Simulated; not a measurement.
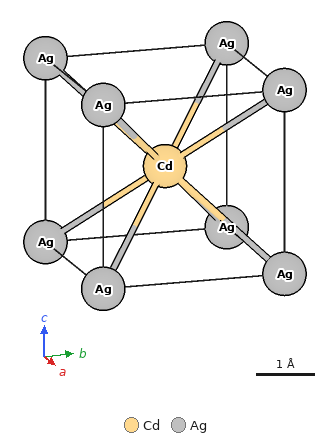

**Figure 1.** The starting structure (ball-and-stick view of the cell of the calculation, seen slightly off an axis).

# Geometry relaxation of CdAg

- system: CdAg (Pm-3m, 2 atoms in the cell)
- method: DFT LDA, scalar-relativistic, plane waves, PAW, no spin polarisation

The structure derives from an entry of the Crystallography Open Database.

**Input file**
```yaml
crystal:
  lattice:
    - [3.33, 0.0, 0.0]
    - [0.0, 3.33, 0.0]
    - [0.0, 0.0, 3.33]
  atoms:
    - { symbol: Cd, position: [0.5, 0.5, 0.5] }
    - { symbol: Ag, position: [0.0, 0.0, 0.0] }
basis:
  ecutwfc: 420
kpoints:
  mp_grid: { grid: [12, 12, 12] }
hamiltonian:
  xc: lda
scf:
  occupations: { method: gaussian, width: 0.1 }
output:
  forces: true
  stress: true
  eigenvalues: true
relax:
  adjacent_minimum: "off"
  f_tol: 0.005
  max_steps: 80
  cell: { stress_tol: 0.05 }
```

Launch command:
```bash
dft run input.yaml --threads 1 --pin off --max-ram 2560MiB --backend cpu --events-out ev --progress --plain --runs-dir out
```

**Output**
```
Engine: dft, aarch64-unknown-linux-gnu
Pseudopotentials: kind: paw
Pseudopotential: Cd, paw, valence charge 20, recommended cutoff 420 eV (normal), Cd.paw
Pseudopotential: Ag, paw, valence charge 19, recommended cutoff 420 eV (normal), Ag.paw
Functional definition: SPW92
  exchange = slater_x
  correlation = pw_c
Crystal: 2 atoms, lattice volume = 36.926 Å³
Basis set: ecut = 420 eV, 739 PW (Γ)
Bands: 24, of which v1, the nominal top of the filled ones, is band 20 counted from 1 (19 counted from 0)
Symmetry: 48 space group operations
Space group: Pm-3m (ITA 221), of the structure as read, at distance tolerance 3.3e-5 Å
k-points: 84 of 1728
Non-local potential: Cd, projectors of the file, l = 0: 3, l = 1: 2, l = 2: 2, l = 3: 1
Non-local potential: Ag, projectors of the file, l = 0: 3, l = 1: 2, l = 2: 2, l = 3: 1
PAW form: soft (Blöchl's): semilocal exchange-correlation on the pseudo side does not see the compensation charge
PAW frozen core: Cd, regenerated for the run's functional, and the local potential with it (the file was generated under x = pbe(κ = 0.804, μ = 0.2195149727645171), c = pbe(β = 0.06672455060314922))
PAW frozen core: Ag, regenerated for the run's functional, and the local potential with it (the file was generated under x = pbe(κ = 0.804, μ = 0.2195149727645171), c = pbe(β = 0.06672455060314922))
PAW one-centre angular grid: Cd, 590 points (default); XC on 64 Gauss nodes
PAW one-centre angular grid: Ag, 590 points (default); XC on 64 Gauss nodes
Initial density: superposition of atomic densities (neutral atoms: chi_scale 0, normalization atom), corrected by the library's trained network
Initial wavefunctions: pseudopotential atomic-orbital guess
Functional: x = slater, c = lda
SCF iter   1: F=—  HF=-15576.173390 eV  |F-HF|=—  |Δ(HF+E_count)|=         —  Δρ=1.12e-2  dr2=3.24e-2  ethr=1.77e-3  ⟨swp⟩=5.5  Hψ=7725  notcnv=0
preconditioner: auto → Kerker (q_TF=auto, 2.753 Å⁻¹)  [metal: Δε(μ)=0.076 eV  Ē_g=12.797 eV  σ=0.100 eV  W_gap=0.38  n_scr=18 (ndim 8)  ℏωp=29.3 eV  f_vac=0.000  D(μ)=0.58/eV (n_scr^D=0)]
SCF iter   2: F=—  HF=-15576.164368 eV  |F-HF|=—  |Δ(HF+E_count)|=   9.02e-3  Δρ=3.82e-3  dr2=2.45e-3  ethr=8.31e-5  ⟨swp⟩=2.5  Hψ=4003  notcnv=0  defer=6
SCF iter   3: F=—  HF=-15576.163798 eV  |F-HF|=—  |Δ(HF+E_count)|=   5.70e-4  Δρ=1.40e-3  dr2=1.91e-4  ethr=6.29e-6  ⟨swp⟩=2.0  Hψ=2421  notcnv=0  defer=7
SCF iter   4: F=—  HF=-15576.163807 eV  |F-HF|=—  |Δ(HF+E_count)|=   8.96e-6  Δρ=2.18e-4  dr2=1.19e-5  ethr=4.90e-7  ⟨swp⟩=2.2  Hψ=3409  notcnv=0  defer=7
SCF iter   5: F=—  HF=-15576.163826 eV  |F-HF|=—  |Δ(HF+E_count)|=   1.94e-5  Δρ=6.65e-5  dr2=1.32e-6  ethr=3.05e-8  ⟨swp⟩=3.0  Hψ=3672  notcnv=0  defer=7
SCF iter   6: F=-15576.163826 eV  HF=-15576.163826 eV  |F-HF|=2.34e-8  |Δ(HF+E_count)|=   2.03e-8  Δρ=1.79e-5  dr2=7.14e-8  ethr=2.56e-10  ⟨swp⟩=4.3  Hψ=7580  notcnv=0
SCF 1 converged in 6 iterations: F = -15576.163826 eV  dr2 = 7.14e-8
  greatest PAW one-centre occupation: 1.002 electrons in one spin orbital (limit 2), on the Ag atom at site 1 (counted from 0), in its partial waves of l = 0
relax step   1: F+E_penalty+E_count = -15576.16382632 eV  Δ(F+E_penalty+E_count) = +0.000e0 eV  max|allowed force component| = 4.339e-29 eV/Å  Δτ_max = 0.0000 Å  P = -5.665 GPa  Ω = 36.926 Å³  (6 SCF iters, dr2 threshold 1.00e-7 eV, accepted)
Crystal: 2 atoms, lattice volume = 32.594 Å³
Basis set: ecut = 420 eV, 619 PW (Γ)
Initial density: handed on by an earlier stage of this run
Initial wavefunctions: those handed on with the density
iter 1 solved again at ethr=1.78e-4 eV; its pass at ethr=3.10e-3 eV (dr2=6.93e-2 eV) is discarded
SCF iter   1: F=—  HF=-15576.169786 eV  |F-HF|=—  |Δ(HF+E_count)|=         —  Δρ=1.30e-2  dr2=6.93e-2  ethr=1.78e-4  ⟨swp⟩=1.0  Hψ=10031  notcnv=0
preconditioner: auto → Kerker (q_TF=auto, 2.811 Å⁻¹)  [metal: Δε(μ)=0.031 eV  Ē_g=13.812 eV  σ=0.100 eV  W_gap=0.17  n_scr=18 (ndim 8)  ℏωp=31.2 eV  f_vac=0.000  D(μ)=0.62/eV (n_scr^D=0)]
SCF iter   2: F=—  HF=-15576.152414 eV  |F-HF|=—  |Δ(HF+E_count)|=   1.74e-2  Δρ=5.17e-3  dr2=9.31e-3  ethr=1.78e-4  ⟨swp⟩=2.0  Hψ=2728  notcnv=0
SCF iter   3: F=—  HF=-15576.149619 eV  |F-HF|=—  |Δ(HF+E_count)|=   2.79e-3  Δρ=2.23e-3  dr2=1.30e-3  ethr=2.39e-5  ⟨swp⟩=1.7  Hψ=2249  notcnv=0
SCF iter   4: F=—  HF=-15576.149280 eV  |F-HF|=—  |Δ(HF+E_count)|=   3.39e-4  Δρ=4.22e-4  dr2=3.22e-5  ethr=3.34e-6  ⟨swp⟩=2.6  Hψ=3305  notcnv=0
SCF iter   5: F=—  HF=-15576.149288 eV  |F-HF|=—  |Δ(HF+E_count)|=   7.81e-6  Δρ=1.12e-4  dr2=3.78e-6  ethr=8.26e-8  ⟨swp⟩=2.5  Hψ=3905  notcnv=0
SCF iter   6: F=—  HF=-15576.149287 eV  |F-HF|=—  |Δ(HF+E_count)|=   7.90e-7  Δρ=3.94e-5  dr2=4.57e-7  ethr=9.68e-9  ⟨swp⟩=2.2  Hψ=3042  notcnv=0
SCF iter   7: F=-15576.149287 eV  HF=-15576.149287 eV  |F-HF|=8.86e-9  |Δ(HF+E_count)|=   8.77e-8  Δρ=8.15e-6  dr2=1.86e-8  ethr=5.13e-10  ⟨swp⟩=5.2  Hψ=8053  notcnv=0
SCF 2 converged in 7 iterations: F = -15576.149287 eV  dr2 = 1.86e-8
relax step   2: F+E_penalty+E_count = -15576.14928734 eV  Δ(F+E_penalty+E_count) = +1.454e-2 eV  max|allowed force component| = 4.930e-30 eV/Å  Δτ_max = 0.0000 Å  P = +8.749 GPa  Ω = 32.594 Å³  energy of the carried Pulay correction = +7.449e-4 eV  (7 SCF iters, dr2 threshold 2.00e-7 eV, rejected (line search))
Crystal: 2 atoms, lattice volume = 35.093 Å³
Basis set: ecut = 420 eV, 691 PW (Γ)
iter 1 solved again at ethr=6.82e-5 eV; its pass at ethr=3.10e-3 eV (dr2=2.66e-2 eV) is discarded
SCF iter   1: F=—  HF=-15576.211804 eV  |F-HF|=—  |Δ(HF+E_count)|=         —  Δρ=7.67e-3  dr2=2.72e-2  ethr=6.82e-5  ⟨swp⟩=1.0  Hψ=10251  notcnv=0
preconditioner: auto → Kerker (q_TF=auto, 2.777 Å⁻¹)  [metal: Δε(μ)=0.072 eV  Ē_g=13.347 eV  σ=0.100 eV  W_gap=0.35  n_scr=18 (ndim 8)  ℏωp=30.1 eV  f_vac=0.000  D(μ)=0.55/eV (n_scr^D=0)]
SCF iter   2: F=—  HF=-15576.205002 eV  |F-HF|=—  |Δ(HF+E_count)|=   6.80e-3  Δρ=3.20e-3  dr2=4.04e-3  ethr=6.82e-5  ⟨swp⟩=2.0  Hψ=2369  notcnv=0
SCF iter   3: F=—  HF=-15576.203804 eV  |F-HF|=—  |Δ(HF+E_count)|=   1.20e-3  Δρ=1.37e-3  dr2=5.63e-4  ethr=1.04e-5  ⟨swp⟩=1.9  Hψ=2605  notcnv=0
SCF iter   4: F=—  HF=-15576.203667 eV  |F-HF|=—  |Δ(HF+E_count)|=   1.37e-4  Δρ=2.72e-4  dr2=1.53e-5  ethr=1.44e-6  ⟨swp⟩=2.2  Hψ=2724  notcnv=0
SCF iter   5: F=—  HF=-15576.203651 eV  |F-HF|=—  |Δ(HF+E_count)|=   1.53e-5  Δρ=8.22e-5  dr2=2.14e-6  ethr=3.92e-8  ⟨swp⟩=2.1  Hψ=3502  notcnv=0
SCF iter   6: F=—  HF=-15576.203645 eV  |F-HF|=—  |Δ(HF+E_count)|=   6.04e-6  Δρ=2.73e-5  dr2=2.58e-7  ethr=5.48e-9  ⟨swp⟩=2.1  Hψ=2902  notcnv=0
SCF iter   7: F=—  HF=-15576.203645 eV  |F-HF|=—  |Δ(HF+E_count)|=   4.20e-8  Δρ=6.08e-6  dr2=1.13e-8  ethr=6.63e-10  ⟨swp⟩=2.0  Hψ=2501  notcnv=0
SCF iter   8: F=—  HF=-15576.203645 eV  |F-HF|=—  |Δ(HF+E_count)|=   1.45e-9  Δρ=7.40e-7  dr2=1.83e-10  ethr=2.90e-11  ⟨swp⟩=2.0  Hψ=2833  notcnv=0
SCF iter   9: F=-15576.203645 eV  HF=-15576.203645 eV  |F-HF|=1.09e-11  |Δ(HF+E_count)|=  1.46e-11  Δρ=2.02e-7  dr2=1.57e-11  ethr=1.00e-12  ⟨swp⟩=5.0  Hψ=8004  notcnv=0
SCF 3 converged in 9 iterations: F = -15576.203645 eV  dr2 = 1.57e-11
relax step   3: F+E_penalty+E_count = -15576.20364516 eV  Δ(F+E_penalty+E_count) = -3.982e-2 eV  max|allowed force component| = 1.295e-29 eV/Å  Δτ_max = 0.0000 Å  P = -0.965 GPa  Ω = 35.093 Å³  energy of the carried Pulay correction = +3.042e-4 eV  (9 SCF iters, accepted)
Crystal: 2 atoms, lattice volume = 34.790 Å³
iter 1 solved again at ethr=7.30e-7 eV; its pass at ethr=3.10e-3 eV (dr2=2.85e-4 eV) is discarded
SCF iter   1: F=—  HF=-15576.204757 eV  |F-HF|=—  |Δ(HF+E_count)|=         —  Δρ=9.04e-4  dr2=3.69e-4  ethr=7.30e-7  ⟨swp⟩=2.0  Hψ=9760  notcnv=0
preconditioner: auto → Kerker (q_TF=auto, 2.781 Å⁻¹)  [metal: Δε(μ)=0.031 eV  Ē_g=13.343 eV  σ=0.100 eV  W_gap=0.17  n_scr=18 (ndim 8)  ℏωp=30.2 eV  f_vac=0.000  D(μ)=0.57/eV (n_scr^D=0)]
SCF iter   2: F=—  HF=-15576.204674 eV  |F-HF|=—  |Δ(HF+E_count)|=   8.21e-5  Δρ=3.61e-4  dr2=5.02e-5  ethr=7.30e-7  ⟨swp⟩=2.0  Hψ=2443  notcnv=0
SCF iter   3: F=—  HF=-15576.204635 eV  |F-HF|=—  |Δ(HF+E_count)|=   3.91e-5  Δρ=1.57e-4  dr2=7.69e-6  ethr=1.29e-7  ⟨swp⟩=1.4  Hψ=2142  notcnv=0
SCF iter   4: F=—  HF=-15576.204633 eV  |F-HF|=—  |Δ(HF+E_count)|=   1.96e-6  Δρ=3.48e-5  dr2=2.41e-7  ethr=1.97e-8  ⟨swp⟩=2.3  Hψ=2874  notcnv=0
SCF iter   5: F=-15576.204633 eV  HF=-15576.204633 eV  |F-HF|=1.85e-8  |Δ(HF+E_count)|=   4.70e-8  Δρ=8.32e-6  dr2=2.51e-8  ethr=5.13e-10  ⟨swp⟩=4.0  Hψ=6270  notcnv=0
SCF 4 converged in 5 iterations: F = -15576.204633 eV  dr2 = 2.51e-8
relax step   4: F+E_penalty+E_count = -15576.20463334 eV  Δ(F+E_penalty+E_count) = -9.882e-4 eV  max|allowed force component| = 2.130e-29 eV/Å  Δτ_max = 0.0000 Å  P = -0.017 GPa  Ω = 34.790 Å³  energy of the carried Pulay correction = +3.560e-4 eV  (5 SCF iters, dr2 threshold 2.00e-7 eV, accepted)
Initial wavefunctions: pseudopotential atomic-orbital guess (no wavefunctions were taken with the density)
iter 1 solved again at ethr=2.76e-9 eV; its pass at ethr=3.10e-3 eV (dr2=1.08e-6 eV) is discarded
SCF iter   1: F=—  HF=-15576.204211 eV  |F-HF|=—  |Δ(HF+E_count)|=         —  Δρ=1.12e-4  dr2=7.44e-7  ethr=2.76e-9  ⟨swp⟩=3.9  Hψ=13411  notcnv=0
preconditioner: auto → Kerker (q_TF=auto, 2.781 Å⁻¹)  [metal: Δε(μ)=0.030 eV  Ē_g=13.350 eV  σ=0.100 eV  W_gap=0.17  n_scr=18 (ndim 8)  ℏωp=30.2 eV  f_vac=0.000  D(μ)=0.57/eV (n_scr^D=0)]
SCF iter   2: F=—  HF=-15576.204210 eV  |F-HF|=—  |Δ(HF+E_count)|=   2.76e-7  Δρ=5.36e-5  dr2=1.87e-7  ethr=1.91e-9  ⟨swp⟩=2.0  Hψ=3391  notcnv=0
SCF iter   3: F=—  HF=-15576.204210 eV  |F-HF|=—  |Δ(HF+E_count)|=   9.19e-9  Δρ=1.45e-5  dr2=2.12e-8  ethr=4.78e-10  ⟨swp⟩=1.1  Hψ=2096  notcnv=0
SCF iter   4: F=—  HF=-15576.204210 eV  |F-HF|=—  |Δ(HF+E_count)|=   4.44e-9  Δρ=1.51e-6  dr2=4.19e-10  ethr=5.44e-11  ⟨swp⟩=2.2  Hψ=2654  notcnv=0
SCF iter   5: F=—  HF=-15576.204210 eV  |F-HF|=—  |Δ(HF+E_count)|=  1.75e-10  Δρ=6.83e-7  dr2=9.72e-11  ethr=1.08e-12  ⟨swp⟩=2.0  Hψ=3453  notcnv=0
SCF iter   6: F=-15576.204210 eV  HF=-15576.204210 eV  |F-HF|=1.82e-12  |Δ(HF+E_count)|=  1.27e-11  Δρ=1.40e-7  dr2=7.82e-12  ethr=1.00e-12  ⟨swp⟩=4.0  Hψ=8157  notcnv=0
SCF 5 converged in 6 iterations: F = -15576.204210 eV  dr2 = 7.82e-12
relax step   5: F+E_penalty+E_count = -15576.20421029 eV  Δ(F+E_penalty+E_count) = +4.231e-4 eV  max|allowed force component| = 9.203e-31 eV/Å  Δτ_max = 0.0000 Å  P = -0.010 GPa  Ω = 34.790 Å³  stress off target by 9.68e-3 GPa  SCF on the basis re-selected at this cell (its energy is not comparable with the rows above)  (6 SCF iters)
```

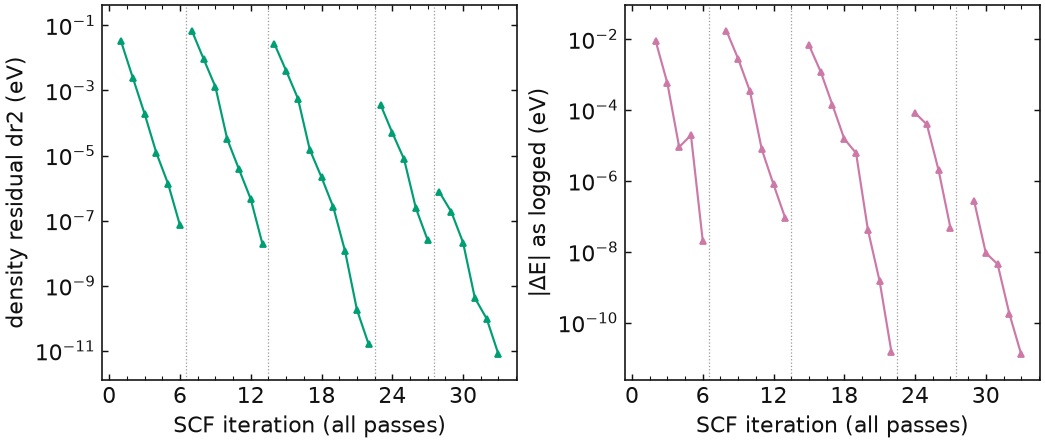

**Figure 2.** Convergence of the self-consistent field: density residual dr2 and size of the energy change against the SCF iteration. The dotted lines part the SCF passes of the relaxation: geometry steps, rejected trials and re-solves on a re-selected basis. The 5 passes take 5 to 9 iterations each, 33 in all.

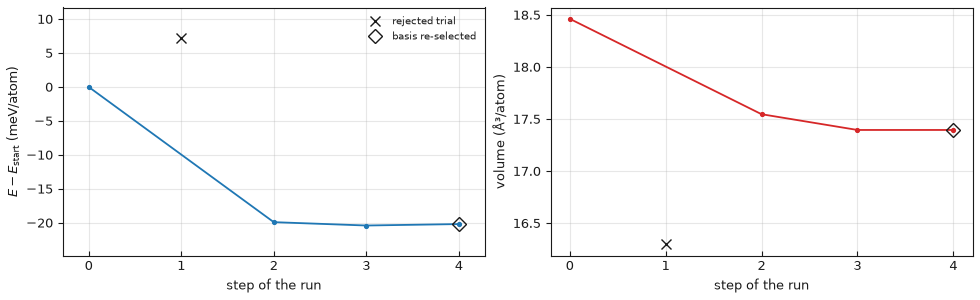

**Figure 3.** Progress of the relaxation, step by step (the first geometry is step 0 here and step 1 in the log).

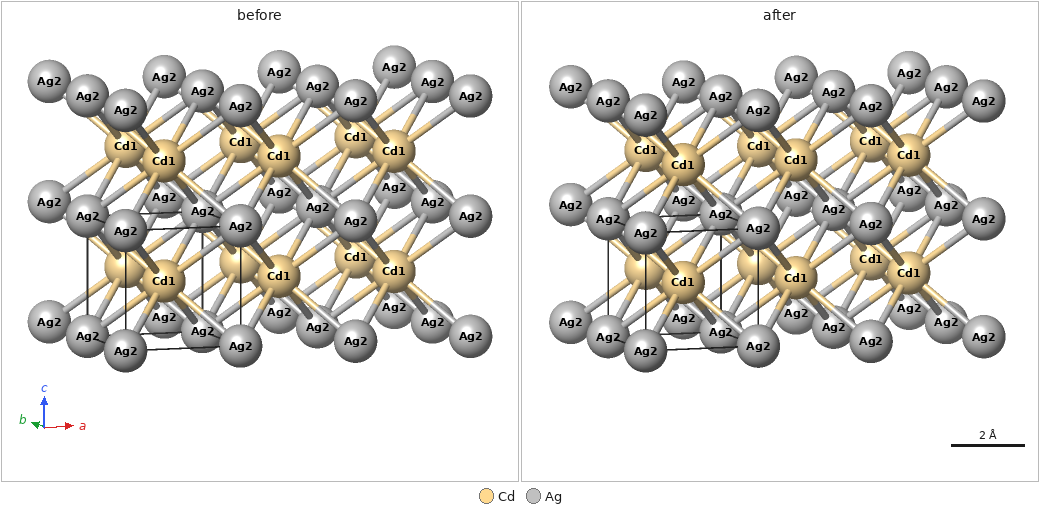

**Figure 4.** Before (left) and after (right) the relaxation, at one scale (ball-and-stick view of the cell of the calculation, repeated 3 × 2 × 2, seen slightly off an axis). No atom moves by more than 0.005 Å relative to the cell. The volume changes by −5.8 %, with a = b = c 3.330 → 3.265 Å (−2.0 %). Among the contacts that change: Cd1–Ag2 2.884 → 2.827 Å. The space group stays Pm-3m (No. 221). Over 3 geometry steps the energy falls by 20.4 meV per atom. All forces vanish by symmetry, so only the cell relaxes. Pressure: −5.67 GPa at the start and −0.01 GPa at the end. The line search rejected the trial step at point 1 (counted from 0) and went back. A last SCF at the same geometry on a re-selected plane-wave basis shifts the energy by +0.2 meV per atom. (Atoms are counted from 1 in the order of the input.)

```
basis re-selected at this cell: Δ(F+E_penalty+E_count) = +4.231e-4 eV, ΔP = +0.007 GPa vs the last step (what re-selecting the basis moved, of the pressure what is left beyond the Pulay correction that the steps carried, after the strain that the cell walked since its last selection, with what the two solves' SCF thresholds leave and, on support functions, any second-order correction that the steps lacked; it is no measure of the basis error at this ecutwfc). This SCF's stress stands 9.68e-3 GPa from its target on what of the cell is left free (relax.cell.stress_tol is 5.00e-2 GPa) and its largest allowed force component is 9.20e-31 eV/Å (relax.f_tol is 5.00e-3 eV/Å): within both
SCF converged after 6 iterations
Free energy (F): -15576.204210 eV
Harris-Foulkes:  -15576.204210 eV  (|F-HF|=1.82e-12)
Internal energy: -15576.201385 eV  (E = F + TS)
E sigma→0 (E₀):  -15576.202798 eV
Entropy (-TS):   -0.002825 eV (-1.413 meV/atom)
Fermi energy:    17.720637 eV
--- Per-component energies (eV) ---
  E_band       = -569.127864
  E_kinetic    = 1034.162613
  E_local      = -4789.653314  (includes V_loc(G=0)·N_el)
  E_nonlocal   = 125.472553
  E_hartree    = 2235.430649
  E_xc         = -361.073237
  E_vxc        = -458.444884  (∫ρ·V_xc dr)
  E_paw        = -7715.836403  (= ΣΔE_a)
  E_vpaw       = -951.526522  (= ΣTr[D̂ρ^β])
  E_aug_tail   = 0.000260  (compensation charges beyond the density's cutoff)
  E_ewald      = -6106.195882
  E_core_change = 1.491376  (= ΣΔE_core)
  E_smearing   = -0.002825  (= −TS)
  E_closure    = -0.000000  (closes the sum)
  Σ components = -15576.204210   (vs F -15576.204210, Δ=0.00e0)
--- Forces (eV/Å), atoms counted from 1 ---
  atom   1  Cd    -0.00000000    -0.00000000     0.00000000
  atom   2  Ag    -0.00000000    -0.00000000     0.00000000
  max |Σ_I F_I| component: 2.63e-30 eV/Å
--- Stress (GPa, compression-positive) ---
       -0.009678      -0.000000      -0.000000
       -0.000000      -0.009678      -0.000000
       -0.000000      -0.000000      -0.009678
  P = ⅓ Tr σ = -0.0097 GPa (-0.097 kbar)
--- Band table (eV; the first three rows and the last of 84) ---
  k-point 0: bands = ["-84.9855", "-74.6897", "-46.1128", "-46.1128", "-46.1128", "-38.2251", "-38.2251", "-38.2251", "8.1287", "8.1287", "8.4285", "8.9585", "8.9585", "8.9585", "12.3977", "12.3977", "13.3729", "13.3729", "13.3729", "22.8022", "22.8022", "22.8022", "27.9436", "29.1045"]
  k-point 1: bands = ["-84.9855", "-74.6897", "-46.1135", "-46.1127", "-46.1127", "-38.2264", "-38.2250", "-38.2250", "8.1469", "8.1699", "8.5428", "8.9492", "8.9492", "8.9689", "12.3772", "12.4229", "13.3125", "13.3125", "13.3584", "21.9621", "23.0098", "23.0098", "28.2603", "29.1192"]
  k-point 2: bands = ["-84.9854", "-74.6895", "-46.1154", "-46.1125", "-46.1125", "-38.2301", "-38.2248", "-38.2248", "8.1976", "8.2752", "8.8902", "8.9240", "8.9240", "8.9975", "12.3203", "12.4936", "13.1545", "13.1545", "13.3183", "20.2798", "23.6077", "23.6077", "28.4060", "29.1649"]
  k-point 83: bands = ["-84.9842", "-74.6872", "-46.1218", "-46.1218", "-46.1218", "-38.2419", "-38.2419", "-38.2419", "8.4102", "8.4102", "8.4102", "9.4441", "9.4441", "11.6902", "11.6902", "11.6902", "13.6561", "13.6561", "20.2619", "22.0685", "22.0685", "22.0685", "22.2345", "22.2603"]
--- Relaxed structure (4 steps of the walk, 3 accepted, 1 SCFs on fresh bases) ---
  F+E_penalty+E_count = -15576.20421029 eV   max|allowed force component| = 9.203e-31 eV/Å   (the final SCF, on the basis selected at the relaxed cell)
  cell:  # Å, volume = 34.7904 Å³
    - [3.264524032586816, 3.530871564709932e-34, -2.8888949165808538e-34]
    - [3.530871564709932e-34, 3.264524032586816, 0.0]
    - [-4.172848212839011e-34, 0.0, 3.264524032586816]
  atoms:
    - { symbol: Cd, position: [0.5, 0.5, 0.5] }
    - { symbol: Ag, position: [-5.260129370588653e-47, 1.8180725176173272e-115, -1.3150323426471632e-47] }
```

**Trajectory as extended XYZ (Å, eV, eV/Å), 5 frames, from step=1 to step=5**
```
2
Lattice="3.3300 0.0000 0.0000 0.0000 3.3300 0.0000 0.0000 0.0000 3.3300" Properties=species:S:1:pos:R:3:forces:R:3 step=1 energy=-15576.16383 pressure_GPa=-5.67
Cd    1.6650    1.6650    1.6650    0.0000   0.0000   0.0000
Ag    0.0000    0.0000    0.0000    0.0000   0.0000   0.0000
2
Lattice="3.1943 0.0000 0.0000 0.0000 3.1943 0.0000 0.0000 0.0000 3.1943" Properties=species:S:1:pos:R:3:forces:R:3 step=2 energy=-15576.14929 pressure_GPa=8.75 accepted=F
Cd    1.5972    1.5972    1.5972    0.0000   0.0000   0.0000
Ag    0.0000    0.0000    0.0000    0.0000   0.0000   0.0000
2
Lattice="3.2740 0.0000 0.0000 0.0000 3.2740 0.0000 0.0000 0.0000 3.2740" Properties=species:S:1:pos:R:3:forces:R:3 step=3 energy=-15576.20364 pressure_GPa=-0.97
Cd    1.6370    1.6370    1.6370    0.0000   0.0000   0.0000
Ag    0.0000    0.0000    0.0000    0.0000   0.0000   0.0000
2
Lattice="3.2645 0.0000 0.0000 0.0000 3.2645 0.0000 0.0000 0.0000 3.2645" Properties=species:S:1:pos:R:3:forces:R:3 step=4 energy=-15576.20463 pressure_GPa=-0.02
Cd    1.6323    1.6323    1.6323    0.0000   0.0000   0.0000
Ag    0.0000    0.0000    0.0000    0.0000   0.0000   0.0000
2
Lattice="3.2645 0.0000 0.0000 0.0000 3.2645 0.0000 0.0000 0.0000 3.2645" Properties=species:S:1:pos:R:3:forces:R:3 step=5 energy=-15576.20421 pressure_GPa=-0.01
Cd    1.6323    1.6323    1.6323    0.0000   0.0000   0.0000
Ag    0.0000    0.0000    0.0000    0.0000   0.0000   0.0000
```

**Key numbers**

```csv
quantity,value
outcome,converged
space group (tolerance 0.01 Å),Pm-3m (221)
electrons treated,39
free energy,−15576.2042 eV
Fermi energy,17.721 eV
gap on the k-point mesh,none (metallic)
pressure,−0.01 GPa
final volume,34.79 Å³
largest force (length of the vector) at the end,under 0.001 eV/Å
final cell,"a = 3.265 Å, b = 3.265 Å, c = 3.265 Å, α = 90.00°, β = 90.00°, γ = 90.00°"
hardware,"1 thread of Arm Neoverse N1, 16 GiB of memory available, shared host"
wall time,30 s
peak memory,0.35 GiB
```
